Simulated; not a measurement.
# Run report: C2H10OSi, single-point calculation

C2H10OSi, computed with RKS PBE0-D4/def2-TZVPP.

The geometry is the reactant side of a reaction. The reaction was set up to form Si1–O7 and H2–H6 and to break Si1–H2 and H6–O7 (atoms counted from 1 in the order of the input); sticks are drawn by distance alone. The geometry comes from this level: PBE0-D4/def2-TZVP.

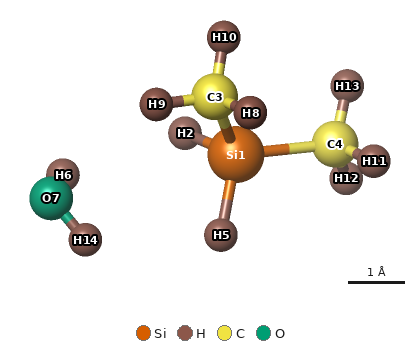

Figure 1. The structure as given in the input (ball-and-stick view, seen at a tilt; atoms are numbered from 1 in the order of the input).

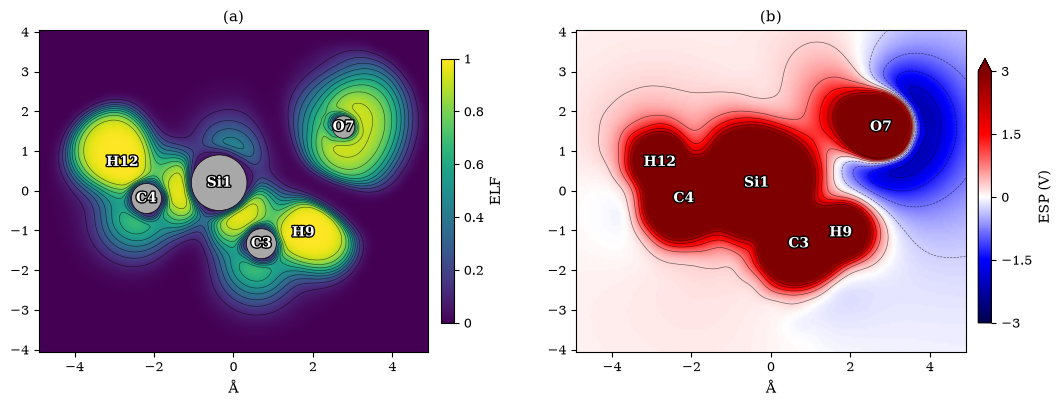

Figure 2. (a) ELF; (b) molecular electrostatic potential on the plane of atoms Si1, C4 and H12. Grey discs, where drawn, cover atomic cores. Atoms in the plane: Si, C, O and H. C–H (1.09 Å): the ELF climbs to about 1 towards the hydrogen, as it does in any bond to H; a covalent bond by its length.

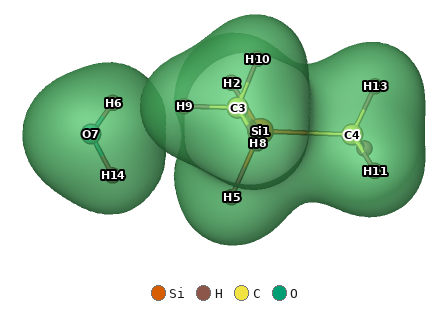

Figure 3. Isosurface of the electron density at 0.05 e/Å³ (green), seen from the side. At this value the surface falls into two separate pieces. It is pinched off along the Si···O (3.43 Å) contacts. On the grid the lowest density along these lines, outside the cores, is 0.04 e/Å³ (Si···O, 3.43 Å), 0.83 e/Å³ (C–Si, 1.87 Å), 2.5 e/Å³ (O–H, 0.96 Å) and 1.9 e/Å³ (C–H, 1.09 Å).

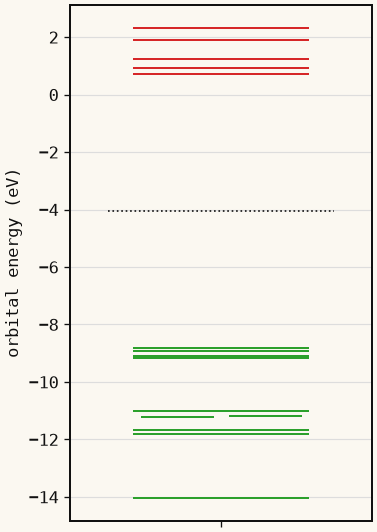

Figure 4. Orbital energies near the frontier; the dotted line parts filled from empty levels, and levels within 0.02 eV of each other stand side by side. Highest filled −8.81 eV, lowest empty 0.72 eV, 9.53 eV apart.

These pictures come from the run below.

Input file
```yaml
crystal:
  periodic: [false, false, false]
  atoms:
    - {symbol: Si, position_ang: [-0.047197, 0.235287, -0.354522]}
    - {symbol: H, position_ang: [1.424862, 0.285732, -0.610246]}
    - {symbol: C, position_ang: [-0.461522, -1.274192, 0.661474]}
    - {symbol: C, position_ang: [-0.952268, 0.266620, -1.990746]}
    - {symbol: H, position_ang: [-0.385452, 1.472088, 0.414031]}
    - {symbol: H, position_ang: [2.368720, 0.706409, 1.591166]}
    - {symbol: O, position_ang: [1.891528, 0.789864, 2.420953]}
    - {symbol: H, position_ang: [-1.530748, -1.313185, 0.884248]}
    - {symbol: H, position_ang: [0.087390, -1.252189, 1.605328]}
    - {symbol: H, position_ang: [-0.194255, -2.189469, 0.127409]}
    - {symbol: H, position_ang: [-2.034123, 0.265883, -1.835707]}
    - {symbol: H, position_ang: [-0.694409, 1.157685, -2.567409]}
    - {symbol: H, position_ang: [-0.697697, -0.610062, -2.591641]}
    - {symbol: H, position_ang: [1.225171, 1.459528, 2.245759]}
basis:
  gaussian: {orbitals: def2-TZVPP}
hamiltonian: {xc: pbe0, dispersion: d4}
output: {orbitals: {seedname: orbitals}}
```

Launch command:
```bash
dft run in.yaml --threads 8 --pin off --events-out ev --progress --plain --max-ram 19148MiB
```

What the program printed
```
Functional definition: PBE0
  name "PBE0"
  cite "Adamo & Barone, J. Chem. Phys. 110, 6158 (1999) doi:10.1063/1.478522"
  cite "Perdew, Burke & Ernzerhof, Phys. Rev. Lett. 77, 3865 (1996) doi:10.1103/PhysRevLett.77.3865"
  parent pbe
  parameter a = 0.25
  parameter kappa = 0.804
  parameter beta = 0.06672455060314922
  exchange = (1 - a)*pbe_x(kappa = kappa, mu = beta*pi^2/3) + a*exact_x
  correlation = pbe_c(beta = beta)
1392 factors; their error is unknown
mean field evaluation 1: about -12143.3949 eV, gradient 8.0e1 eV
mean field evaluation 2: about -12135.4861 eV, gradient 9.9e1 eV
mean field evaluation 4: about -12156.1159 eV, gradient 4.3e0 eV
mean field evaluation 8: about -12156.1540 eV, gradient 2.2e-2 eV
mean field evaluation 16: about -12156.1679 eV, gradient 2.8e-5 eV
mean field -12156.16786634 eV, -446.7309293413 hartree, gradient 2.8e-5 eV, S^2 0.000000; 0 other end points of the search recorded, 0 dependent functions left out
reference -12156.16790004 eV, -446.7309305798 hartree; 22, 22 occupied and 253, 253 virtual orbitals, 1392 factors
Total energy: -12156.35335944 eV, -446.7377460873 hartree
```

Summary

| quantity | value |
| --- | --- |
| outcome | converged |
| total energy | −12156.3534 eV |
| mean-field energy | −12156.1679 eV |
| dispersion energy | −0.1855 eV |
| SCF solution under orbital rotations | stable |
| HOMO | −8.81 eV |
| LUMO | 0.72 eV |
| hardware | 8 threads of Intel Xeon @ 2.50GHz, 180 GiB of memory available, shared host |
| wall time | 3.6 s (CPU time 20 s) |
| peak memory | 0.65 GiB |
